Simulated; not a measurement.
# TiO2: C on a O site, part 2 of 3

Aim: put C on a O site into a supercell of TiO2 (Pbcn host), relax it, and see where its spin, its levels and any extra charge sit.

DFT PBE, scalar-relativistic, plane waves, PAW.

**4. The neutral defect**

The input, input.yaml:

```yaml
crystal:
  lattice:
    - [-4.515, 5.497, 4.939]
    - [4.515, -5.497, 4.939]
    - [4.515, 5.497, -4.939]
  atoms:
    - { symbol: Ti, position: [0.2084263379, 0.1251179299, 0.0837870636], spin: 0.2 }
    - { symbol: Ti, position: [0.6993474665, 0.6167498093, 0.0827735679] }
    - { symbol: Ti, position: [0.7192801892, 0.1261332648, 0.5855104621] }
    - { symbol: Ti, position: [0.2108792457, 0.6442098541, 0.586425716] }
    - { symbol: Ti, position: [0.0358398834, 0.1039153686, 0.405942335] }
    - { symbol: Ti, position: [0.538766181, 0.6202568693, 0.4198890869], spin: 0.2 }
    - { symbol: Ti, position: [0.5394482795, 0.1264830259, 0.9103905966] }
    - { symbol: Ti, position: [0.0363177696, 0.6299756835, 0.9152561219] }
    - { symbol: Ti, position: [0.7951021647, 0.3722061308, 0.4065265164] }
    - { symbol: Ti, position: [0.2934954453, 0.8769708036, 0.4109556582] }
    - { symbol: Ti, position: [0.2865194056, 0.3776257711, 0.9155711049] }
    - { symbol: Ti, position: [0.7875231959, 0.880871685, 0.9222351956] }
    - { symbol: Ti, position: [0.9614812865, 0.3775850252, 0.0821641572] }
    - { symbol: Ti, position: [0.4584594328, 0.8755327325, 0.0860016734] }
    - { symbol: Ti, position: [0.4849545492, 0.3790879988, 0.5969439624], spin: 0.2 }
    - { symbol: Ti, position: [0.9566173782, 0.8763464322, 0.5921207282] }
    - { symbol: C, position: [0.3359324542, 0.3586764598, 0.3662925068], spin: 0.2 }
    - { symbol: O, position: [0.899093426, 0.839762937, 0.3240503051] }
    - { symbol: O, position: [0.903086926, 0.3472371079, 0.8262232863] }
    - { symbol: O, position: [0.4034798306, 0.8469913291, 0.8262579969] }
    - { symbol: O, position: [0.0093972132, 0.0600465888, 0.1693833958] }
    - { symbol: O, position: [0.5158175458, 0.5713709347, 0.1770841575] }
    - { symbol: O, position: [0.5257955621, 0.0851920298, 0.6768720985] }
    - { symbol: O, position: [0.0276882333, 0.5724480996, 0.67240822] }
    - { symbol: O, position: [0.8597512866, 0.1781805115, 0.4449079274] }
    - { symbol: O, position: [0.356917291, 0.6919358104, 0.4499897755] }
    - { symbol: O, position: [0.3541422686, 0.1797542244, 0.9534302199] }
    - { symbol: O, position: [0.8426264969, 0.6668451786, 0.9404650599] }
    - { symbol: O, position: [0.7306108895, 0.4057765303, 0.0567149836] }
    - { symbol: O, position: [0.2314691756, 0.9037071715, 0.0577388464] }
    - { symbol: O, position: [0.2502520097, 0.3980070913, 0.4926973344] }
    - { symbol: O, position: [0.738681315, 0.9120320575, 0.5637960962] }
    - { symbol: O, position: [0.5975011769, 0.1575033813, 0.1760700228] }
    - { symbol: O, position: [0.1004207977, 0.6569415509, 0.1716921502] }
    - { symbol: O, position: [0.1007672338, 0.1551305622, 0.6732111984] }
    - { symbol: O, position: [0.6088238969, 0.6586525252, 0.6809610276] }
    - { symbol: O, position: [0.9834685385, 0.4291394225, 0.3231446958] }
    - { symbol: O, position: [0.4870837185, 0.9289399058, 0.3270682546] }
    - { symbol: O, position: [0.4773521993, 0.4286019983, 0.8336286135] }
    - { symbol: O, position: [0.9805032976, 0.9230013869, 0.8277832372] }
    - { symbol: O, position: [0.1432594969, 0.3193564461, 0.0493975077] }
    - { symbol: O, position: [0.6482188002, 0.8251952149, 0.0583494684] }
    - { symbol: O, position: [0.6632939577, 0.3256594477, 0.5530428446] }
    - { symbol: O, position: [0.1526904337, 0.8274355132, 0.5575274758] }
    - { symbol: O, position: [0.2719771426, 0.0962617974, 0.4541515937] }
    - { symbol: O, position: [0.7682133656, 0.5930696967, 0.4437292728] }
    - { symbol: O, position: [0.7675532951, 0.0969467849, 0.9460224327] }
    - { symbol: O, position: [0.2691955399, 0.5941099092, 0.939769742] }
magnetization:
  spin_polarized: true
basis:
  ecutwfc: 420
  fft_grid_basis: typed
kpoints:
  mp_grid: { grid: [2, 2, 2] }
hamiltonian:
  xc: pbe
  pseudopotentials: { kind: paw }
scf:
  occupations: { method: gaussian, width: 0.05 }
output:
  forces: true
  stress: false
  eigenvalues: true
  bader: true
  write_density: true
  volumetric_format: npy
  populations: true
```

Launch:

```bash
$ dft run input.yaml --threads 4 --pin off --max-ram 10240MiB --backend cpu --events-out ev --progress --plain --runs-dir out
```

Output:

```text
Warning: RAYON_NUM_THREADS=4 ignored (pool sized by the plan → 4); use --threads N
Engine: dft, x86_64-unknown-linux-gnu
Pseudopotentials: kind: paw
Pseudopotential: Ti, paw, valence charge 12, recommended cutoff 420 eV (normal), Ti.paw
Pseudopotential: C, paw, valence charge 4, recommended cutoff 420 eV (normal), C.paw
Pseudopotential: O, paw, valence charge 6, recommended cutoff 420 eV (normal), O.paw
Functional definition: PBE
  parameter kappa = 0.804
  parameter beta = 0.06672455060314922
  exchange = pbe_x(kappa = kappa, mu = beta*pi^2/3)
  correlation = pbe_c(beta = beta)
Crystal: 48 atoms, lattice volume = 490.323 Å³
Basis set: ecut = 420 eV, 9621 PW (Γ), exchange–correlation on 120×120×120 points (8 copies of the dense FFT grid, shifted against one another)
Bands: 240, of which v1, the nominal top of the filled ones, is band 191 counted from 1 (190 counted from 0)
Symmetry: 1 space group operations
Space group: P1 (ITA 1), of the structure as read, at distance tolerance 7.9e-5 Å
Magnetic group: BNS 1.1 (UNI 1), of the structure as read, at distance tolerance 7.9e-5 Å
k-points: 8
Non-local potential: Ti, projectors of the file, l = 0: 3, l = 1: 2, l = 2: 3, l = 3: 1
Non-local potential: C, projectors of the file, l = 0: 2, l = 1: 2, l = 2: 1
Non-local potential: O, projectors of the file, l = 0: 2, l = 1: 2, l = 2: 1
PAW form: soft (Blöchl's): semilocal exchange-correlation on the pseudo side does not see the compensation charge
PAW one-centre angular grid: Ti, 590 points (default); XC on 64 Gauss nodes
PAW one-centre angular grid: C, 110 points (default); XC on 64 Gauss nodes
PAW one-centre angular grid: O, 110 points (default); XC on 64 Gauss nodes
Initial density: superposition of atomic densities (chi_scale 0.1, normalization cell, long waves kept (reshape's long-wave potential 0.13 eV rms))
Starting moments: Σ|m| = 0.8 μB on 4 of 48 sites
Initial wavefunctions: pseudopotential atomic-orbital guess
Functional: x = pbe(κ = 0.804, μ = 0.2195149727645171), c = pbe(β = 0.06672455060314922)
SCF iter   1: F=—  HF=-57894.167493 eV  |F-HF|=—  |Δ(HF+E_count)|=         —  Δρ=3.49e-2 (↑3.35e-2 ↓3.49e-2)  dr2=2.32e1  dr2_m=6.41e-2  M=0.000 μB ∫|m|=0.100 μB  β_m=0.30  ethr=3.10e-3  ⟨swp⟩=4.4  Hψ=13794  notcnv=0  defer=19
Mixer restart at iter 1: flushing history
preconditioner: auto → Resta (q_TF=auto, 2.617 Å⁻¹)  ε∞=8.3  [insulator: Δε(μ)=0.652 eV  Ē_g=9.875 eV  σ=0.050 eV  W_gap=1.00  n_scr=154 (ndim 8)  ℏωp=26.7 eV  f_vac=0.000  D(μ)=0.00/eV (n_scr^D=0)  ε∞_Penn≈8.3]
spin=Collinear: Resta preconditioning applied to the charge; magnetization (m = ρ↑ − ρ↓) channel mixes plain (no charge-response kernel on spin).
SCF iter   2: F=—  HF=-57894.777369 eV  |F-HF|=—  |Δ(HF+E_count)|=   6.10e-1  Δρ=2.28e-2 (↑2.16e-2 ↓2.28e-2)  dr2=9.54e0  dr2_m=3.26e-2  M=0.000 μB ∫|m|=0.082 μB  β_m=0.47  ethr=3.10e-3  ⟨swp⟩=2.0  Hψ=6026  notcnv=0  defer=678
SCF iter   3: F=—  HF=-57896.986013 eV  |F-HF|=—  |Δ(HF+E_count)|=    2.21e0  Δρ=1.16e-2 (↑1.12e-2 ↓1.16e-2)  dr2=3.14e0  dr2_m=4.60e-3  M=0.000 μB ∫|m|=0.038 μB  β_m=0.56  ethr=2.50e-3  ⟨swp⟩=2.0  Hψ=5978  notcnv=0  defer=678
SCF iter   4: F=—  HF=-57896.681509 eV  |F-HF|=—  |Δ(HF+E_count)|=   3.05e-1  Δρ=4.12e-3 (↑4.09e-3 ↓4.12e-3)  dr2=2.81e-1  dr2_m=1.74e-4  M=0.000 μB ∫|m|=0.007 μB  β_m=0.61  ethr=8.22e-4  ⟨swp⟩=2.1  Hψ=6610  notcnv=0  defer=628
SCF iter   5: F=—  HF=-57896.908868 eV  |F-HF|=—  |Δ(HF+E_count)|=   2.27e-1  Δρ=1.91e-3 (↑1.86e-3 ↓1.91e-3)  dr2=6.51e-2  dr2_m=6.59e-5  M=0.000 μB ∫|m|=0.004 μB  β_m=0.73  ethr=7.34e-5  ⟨swp⟩=2.0  Hψ=6604  notcnv=0  defer=628
SCF iter   6: F=—  HF=-57896.982587 eV  |F-HF|=—  |Δ(HF+E_count)|=   7.37e-2  Δρ=9.41e-4 (↑9.35e-4 ↓9.41e-4)  dr2=1.94e-2  dr2_m=3.43e-6  M=0.000 μB ∫|m|=0.001 μB  β_m=0.74  ethr=1.70e-5  ⟨swp⟩=2.0  Hψ=6810  notcnv=0  defer=628
SCF iter   7: F=—  HF=-57896.986820 eV  |F-HF|=—  |Δ(HF+E_count)|=   4.23e-3  Δρ=4.06e-4 (↑4.06e-4 ↓4.03e-4)  dr2=3.92e-3  dr2_m=4.71e-7  M=0.000 μB ∫|m|=0.001 μB  β_m=0.76  ethr=5.07e-6  ⟨swp⟩=2.0  Hψ=5940  notcnv=0  defer=628
SCF iter   8: F=—  HF=-57896.988153 eV  |F-HF|=—  |Δ(HF+E_count)|=   1.33e-3  Δρ=2.50e-4 (↑2.50e-4 ↓2.50e-4)  dr2=1.31e-3  dr2_m=4.51e-8  M=0.000 μB ∫|m|=0.000 μB  β_m=0.72  ethr=1.03e-6  ⟨swp⟩=2.0  Hψ=5504  notcnv=0  defer=628
SCF iter   9: F=—  HF=-57896.988362 eV  |F-HF|=—  |Δ(HF+E_count)|=   2.09e-4  Δρ=9.03e-5 (↑9.03e-5 ↓9.03e-5)  dr2=1.78e-4  dr2_m=1.16e-8  M=0.000 μB ∫|m|=0.000 μB  β_m=0.72  ethr=3.44e-7  ⟨swp⟩=2.0  Hψ=5872  notcnv=0  defer=628
SCF iter  10: F=—  HF=-57896.988436 eV  |F-HF|=—  |Δ(HF+E_count)|=   7.39e-5  Δρ=4.67e-5 (↑4.67e-5 ↓4.67e-5)  dr2=5.01e-5  dr2_m=2.59e-9  M=0.000 μB ∫|m|=0.000 μB  β_m=0.71  ethr=4.65e-8  ⟨swp⟩=2.0  Hψ=5376  notcnv=0  defer=628
SCF iter  11: F=—  HF=-57896.988466 eV  |F-HF|=—  |Δ(HF+E_count)|=   3.04e-5  Δρ=2.94e-5 (↑2.94e-5 ↓2.94e-5)  dr2=1.83e-5  dr2_m=5.89e-10  M=0.000 μB ∫|m|=0.000 μB  β_m=0.65  ethr=1.31e-8  ⟨swp⟩=2.0  Hψ=5872  notcnv=0  defer=628
SCF iter  12: F=—  HF=-57896.988468 eV  |F-HF|=—  |Δ(HF+E_count)|=   1.73e-6  Δρ=8.95e-6 (↑8.85e-6 ↓8.95e-6)  dr2=2.11e-6  dr2_m=7.33e-11  M=0.000 μB ∫|m|=0.000 μB  β_m=0.83  ethr=4.79e-9  ⟨swp⟩=2.0  Hψ=5872  notcnv=0  defer=628
SCF iter  13: F=—  HF=-57896.988469 eV  |F-HF|=—  |Δ(HF+E_count)|=   1.67e-6  Δρ=5.38e-6 (↑5.38e-6 ↓5.35e-6)  dr2=7.81e-7  dr2_m=7.26e-12  M=0.000 μB ∫|m|=0.000 μB  β_m=0.91  ethr=5.53e-10  ⟨swp⟩=2.0  Hψ=6656  notcnv=0  defer=628
SCF iter  14: F=—  HF=-57896.988470 eV  |F-HF|=—  |Δ(HF+E_count)|=   1.64e-7  Δρ=4.00e-6 (↑4.00e-6 ↓4.00e-6)  dr2=3.24e-7  dr2_m=1.50e-13  M=0.000 μB ∫|m|=0.000 μB  β_m=0.79  ethr=2.05e-10  ⟨swp⟩=2.0  Hψ=5872  notcnv=0  defer=628
SCF iter  15: F=—  HF=-57896.988470 eV  |F-HF|=—  |Δ(HF+E_count)|=   1.19e-8  Δρ=1.44e-6 (↑1.43e-6 ↓1.44e-6)  dr2=5.00e-8  dr2_m=2.41e-13  M=0.000 μB ∫|m|=0.000 μB  β_m=0.79  ethr=8.49e-11  ⟨swp⟩=2.0  Hψ=5872  notcnv=0  defer=628
SCF iter  16: F=-57896.988470 eV  HF=-57896.988470 eV  |F-HF|=1.33e-8  |Δ(HF+E_count)|=   1.15e-8  Δρ=9.91e-7 (↑9.89e-7 ↓9.91e-7)  dr2=2.14e-8  dr2_m=8.59e-14  M=0.000 μB ∫|m|=0.000 μB  ethr=1.31e-11  ⟨swp⟩=8.9  Hψ=15372  notcnv=0
SCF 1 converged in 16 iterations: F = -57896.988470 eV  dr2 = 2.14e-8
WARN: the starting moments were not kept: the SCF closed with an absolute magnetisation of 6.0e-7 μB, where they sum to 0.8 μB in size (4 sites). That is at most 0.1 of that sum. Measured as dr2_m measures the in/out step, that magnetisation stands 2.0e-14 eV from none, at or under the dr2_threshold of 1.0e-7 eV: it is no larger than a step whose dr2_m would equal this threshold. The system may hold no moment; this SCF shows only that its start led to no more than that. To try another start: raise the starting moments (crystal.atoms[].spin, magnetization.per_species, magnetization.initial_magnetization, or on a non-collinear deck that types none of these the spinor_matrix: blocks that start its atoms; where the total moment is fixed, keep their sum and leave initial_magnetization as it is; typed ones take the place of any that the run laid by itself, positive ones on a crystal's lanthanoids without a Hubbard term where scf.initial_density.shell_occupations: [] is typed) or, if the notice of its spin-set hold's release reads "site moments contracting" or "site moments show no strong build", lengthen the hold (scf.mixing.spin_hold: { on: { confirm: 4 } }). Each may lead to a state that holds a moment. A second SCF, from the converged charge density, with the starting moments and any scf.initial_density.shell_occupations laid on it anew, would have followed, and was not run: the deck does not ask for one (magnetization.retry_lost_moments is false, the default). To let it run, set magnetization.retry_lost_moments: true and run the deck again, where that key's refused combinations let it; where memory then withholds it, that run's warning says so.
SCF converged after 16 iterations
Magnetization: 0.0000 μB (191.0000 up, 191.0000 down)
Absolute magnetization: 0.0000 μB (∫|ρ↑−ρ↓|, with the PAW one-centre terms)
Spin contamination: 0.0000 ħ² per cell (⟨S²⟩ above its minimum at these occupations)
Per-site moments (μB) at R_I (Å): [(-8.608667098125479e-9, 0.7888721361253431), (4.657741057753407e-9, 0.766785443939696), (4.519264179146456e-9, 0.7620785702786573), (6.534892860208139e-9, 0.7670806160214229), (6.403818831526562e-9, 0.7648532496348984), (-6.1309596034679555e-9, 0.7833669825415623), (2.391299895861441e-9, 0.7660758227147345), (2.802119844164116e-9, 0.7624096212080549), (5.734027118317038e-9, 0.7641230107157322), (1.122007224990304e-9, 0.7614083903029338), (6.9946082486562194e-9, 0.7641098256630432), (8.757695907065235e-9, 0.7669386378251962), (2.3113742899427544e-10, 0.7617970944830084), (-2.2765751949301198e-11, 0.7685380422679767), (5.9115837116755475e-9, 0.7505664647908555), (4.21074820837179e-9, 0.7601769955729427), (3.9181733938593606e-8, 0.5857816832440285), (3.5210869143720486e-9, 0.7648532496348984), (1.6384231567574911e-9, 0.7699021653063924), (5.4265735718614465e-9, 0.7670806160214229), (-1.0233775962453378e-8, 0.7650973310133251), (-1.8161347622276058e-8, 0.7833669825415623), (1.8290546773891375e-9, 0.7660758227147345), (1.258209800677318e-9, 0.7862779334434686), (1.8478607937893635e-9, 0.7761279343727256), (-1.5220538410000858e-8, 0.7857321743882237), (-1.713715991178395e-8, 0.7738912667361605), (1.103634055209858e-9, 0.7624096212080549), (3.793285053723744e-9, 0.766785443939696), (-1.742388361416707e-8, 0.7888721361253431), (-4.6006040237038016e-8, 0.5857816832440285), (-1.3545568255327313e-8, 0.7620785702786573), (1.2602265680372687e-9, 0.7641230107157322), (2.6182812406434985e-9, 0.7765488819036378), (2.2159087434770093e-9, 0.7757614485490585), (-2.6192300791652428e-8, 0.7669386378251962), (2.1150677012387132e-9, 0.7746419429943091), (2.1682896438947876e-9, 0.7685380422679767), (-1.4205638218221807e-8, 0.789092812442026), (-9.352613233504774e-9, 0.7601769955729427), (-1.0265553861135692e-8, 0.7617970944830084), (1.9264735333940665e-9, 0.7723895431827622), (-1.8550037609115394e-8, 0.7505664647908555), (5.7341098485477005e-9, 0.7941691326036242), (-7.66534373560779e-9, 0.7614083903029338), (-1.0126252524517296e-8, 0.7820502459207067), (3.54269222882222e-9, 0.7675133836139431), (1.3703722261149894e-9, 0.7641098256630432)]
Free energy (F): -57896.988470 eV
Harris-Foulkes:  -57896.988470 eV  (|F-HF|=1.33e-8)
Internal energy: -57896.988470 eV  (E = F + TS)
E sigma→0 (E₀):  -57896.988470 eV
Fermi energy:    11.222711 eV
--- Per-component energies (eV) ---
  E_band       = -2956.781181
  E_kinetic    = 9907.984034
  E_local      = -23915.284239  (includes V_loc(G=0)·N_el)
  E_nonlocal   = 1561.773751
  E_hartree    = 9118.621771
  E_xc         = -3919.124294
  E_vxc        = -4961.918319  (∫ρ·V_xc dr)
  E_paw        = -21723.721065  (= ΣΔE_a)
  E_vpaw       = -3786.658544  (= ΣTr[D̂ρ^β])
  E_aug_tail   = 0.077966  (compensation charges beyond the density's cutoff)
  E_ewald      = -28927.316393
  E_smearing   = -0.000000  (= −TS)
  E_closure    = -0.000000  (closes the sum)
  Σ components = -57896.988470   (vs F -57896.988470, Δ=0.00e0)
--- Forces (eV/Å), atoms counted from 1 ---
  atom   1  Ti    -0.01038944     0.00435077     0.00346110
  atom   2  Ti    -0.01796757     0.01247786     0.02250903
  atom   3  Ti     0.01071529    -0.00682890    -0.02106712
  atom   4  Ti    -0.00584550     0.00321329     0.03779685
  atom   5  Ti    -0.02489837    -0.00005502     0.01954035
  atom   6  Ti     0.01943512     0.01814524     0.00000793
  atom   7  Ti    -0.00735227    -0.01594017    -0.01477319
  atom   8  Ti     0.01675487     0.01105507     0.02897264
  atom   9  Ti     0.02481973     0.00157479    -0.01891767
  atom  10  Ti    -0.00221686    -0.00485921     0.01188646
  atom  11  Ti    -0.00674428    -0.00716252     0.00186297
  atom  12  Ti    -0.02686580     0.00352739     0.01597886
  atom  13  Ti    -0.00614827    -0.01975919     0.01242709
  atom  14  Ti     0.01221498    -0.01993890    -0.01482783
  atom  15  Ti    -0.01738795    -0.00383397     0.02644163
  atom  16  Ti     0.00482254     0.02546361    -0.00791645
  atom  17  C      0.00792781     0.00235853    -0.02311278
  atom  18  O      0.00131036    -0.00085295     0.00348225
  atom  19  O      0.00325455     0.00372833     0.00327933
  atom  20  O      0.00226827    -0.00597317    -0.00213716
  atom  21  O      0.00668063    -0.01064986    -0.01838389
  atom  22  O      0.00979502    -0.00561618    -0.00649284
  atom  23  O     -0.00404095     0.00345721     0.00624347
  atom  24  O     -0.00620589    -0.00085902    -0.00496616
  atom  25  O      0.00538709    -0.00963817     0.01009689
  atom  26  O     -0.00470868     0.02471387    -0.00796125
  atom  27  O      0.00263768    -0.00130001     0.01054942
  atom  28  O      0.00145870    -0.00179914    -0.00315022
  atom  29  O      0.00751806    -0.00173147     0.01177732
  atom  30  O     -0.01992926     0.00219935    -0.01760208
  atom  31  O      0.01538294    -0.00250982     0.01059103
  atom  32  O     -0.00283002    -0.00730782    -0.02117133
  atom  33  O      0.00672892     0.00995014     0.01228702
  atom  34  O     -0.00867418    -0.00538511    -0.01522820
  atom  35  O      0.00372454    -0.00171420     0.00027009
  atom  36  O      0.01071816     0.01904987     0.00700941
  atom  37  O      0.00907745     0.00294895    -0.00478457
  atom  38  O     -0.00337708     0.00095062    -0.00206734
  atom  39  O      0.01084411     0.00331505    -0.01148523
  atom  40  O     -0.00671289    -0.02147732    -0.01532271
  atom  41  O      0.00545168    -0.01079603     0.00190061
  atom  42  O     -0.00545283     0.01168008     0.00297062
  atom  43  O     -0.00672439    -0.01007385     0.00920987
  atom  44  O      0.00502035     0.00377466    -0.01359250
  atom  45  O      0.00949801    -0.00703144    -0.00145450
  atom  46  O     -0.01115977     0.00494773    -0.02391366
  atom  47  O      0.00419087     0.00316767     0.01488037
  atom  48  O     -0.01197528     0.00705541    -0.01514798
  max |Σ_I F_I| component: 4.40e-5 eV/Å
--- Band table (eV; the first three rows and the last of 16) ---
[... 4 lines left out ...]
--- Löwdin populations: 48 sites ---
  site symbol       q [e]    m [muB]
     0     Ti     10.7325    -0.0000
     1     Ti     10.6477     0.0000
     2     Ti     10.6473     0.0000
     3     Ti     10.6529     0.0000
     4     Ti     10.6475     0.0000
     5     Ti     10.7108    -0.0000
     6     Ti     10.6502     0.0000
     7     Ti     10.6437     0.0000
     8     Ti     10.6604     0.0000
     9     Ti     10.6583     0.0000
    10     Ti     10.6601     0.0000
    11     Ti     10.6526     0.0000
    12     Ti     10.6495     0.0000
    13     Ti     10.6480     0.0000
    14     Ti     10.7354     0.0000
    15     Ti     10.6469     0.0000
    16      C      4.4171     0.0000
    17      O      6.6180     0.0000
    18      O      6.6381     0.0000
    19      O      6.6433     0.0000
    20      O      6.6259    -0.0000
    21      O      6.6477    -0.0000
    22      O      6.6450     0.0000
    23      O      6.6533     0.0000
    24      O      6.6516     0.0000
    25      O      6.6374    -0.0000
    26      O      6.6526    -0.0000
    27      O      6.6471     0.0000
    28      O      6.6322     0.0000
    29      O      6.6519    -0.0000
    30      O      6.4734    -0.0000
    31      O      6.6346    -0.0000
    32      O      6.6489     0.0000
    33      O      6.6415     0.0000
    34      O      6.6517     0.0000
    35      O      6.6286    -0.0000
    36      O      6.6376     0.0000
    37      O      6.6358     0.0000
    38      O      6.6436    -0.0000
    39      O      6.6263    -0.0000
    40      O      6.6237    -0.0000
    41      O      6.6410     0.0000
    42      O      6.6323    -0.0000
    43      O      6.6309     0.0000
    44      O      6.6423    -0.0000
    45      O      6.6549    -0.0000
    46      O      6.6410     0.0000
    47      O      6.6443     0.0000
  spilling = 0.003305 (of n_electrons = 382.000000)
--- Bader charges: 48 sites ---
  site symbol  charge [e]  shift [e]    m [muB]
     0     Ti      2.1332     0.0027     0.0000
     1     Ti      2.2727     0.0043     0.0000
     2     Ti      2.2696     0.0046     0.0000
     3     Ti      2.2510     0.0043     0.0000
     4     Ti      2.2552     0.0049     0.0000
     5     Ti      2.1449     0.0027     0.0000
     6     Ti      2.2669     0.0045     0.0000
     7     Ti      2.2693     0.0044     0.0000
     8     Ti      2.2666     0.0046     0.0000
     9     Ti      2.2597     0.0046     0.0000
    10     Ti      2.2612     0.0047     0.0000
    11     Ti      2.2697     0.0048     0.0000
    12     Ti      2.2717     0.0046     0.0000
    13     Ti      2.2751     0.0045     0.0000
    14     Ti      2.1186     0.0039     0.0000
    15     Ti      2.2667     0.0043     0.0000
    16      C     -0.4681     0.0054     0.0000
    17      O     -1.1239     0.0026     0.0000
    18      O     -1.1377     0.0023     0.0000
    19      O     -1.1444     0.0023     0.0000
    20      O     -1.1264     0.0024     0.0000
    21      O     -1.1467     0.0021     0.0000
    22      O     -1.1396     0.0022     0.0000
    23      O     -1.1471     0.0021     0.0000
    24      O     -1.1438     0.0020     0.0000
    25      O     -1.1334     0.0020     0.0000
    26      O     -1.1517     0.0022     0.0000
    27      O     -1.1390     0.0022     0.0000
    28      O     -1.1340     0.0024     0.0000
    29      O     -1.1549     0.0021     0.0000
    30      O     -1.1549     0.0051     0.0000
    31      O     -1.1344     0.0023     0.0000
    32      O     -1.1474     0.0023     0.0000
    33      O     -1.1425     0.0022     0.0000
    34      O     -1.1494     0.0020     0.0000
    35      O     -1.1355     0.0024     0.0000
    36      O     -1.1363     0.0023     0.0000
    37      O     -1.1375     0.0023     0.0000
    38      O     -1.1531     0.0023     0.0000
    39      O     -1.1309     0.0024     0.0000
    40      O     -1.1339     0.0025     0.0000
    41      O     -1.1407     0.0023     0.0000
    42      O     -1.1487     0.0029     0.0000
    43      O     -1.1398     0.0022     0.0000
    44      O     -1.1393     0.0023     0.0000
    45      O     -1.1558     0.0020     0.0000
    46      O     -1.1412     0.0023     0.0000
    47      O     -1.1404     0.0024     0.0000
  estimated error of the sums over rays = 6.3e-4 e
```

It took 2 min on 4 threads of Intel Xeon 6975P-C (Granite Rapids), shared host; peak memory 3.3 GiB.

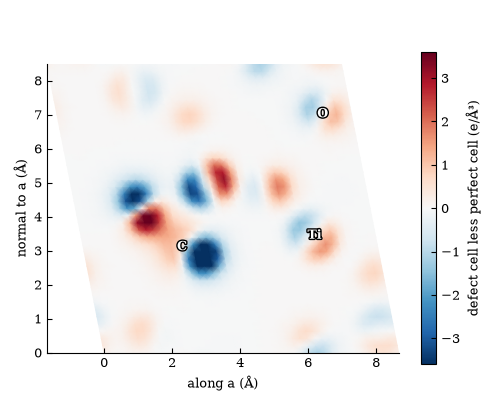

Density of the defect cell less that of the perfect one in a lattice plane of the grid's cell (edges 8.66 and 8.66 Å, at 0.359 of the third edge), which holds Ti and C and O; moved atoms show as pairs of gain and loss.

(Continued in part 3 of 3.)
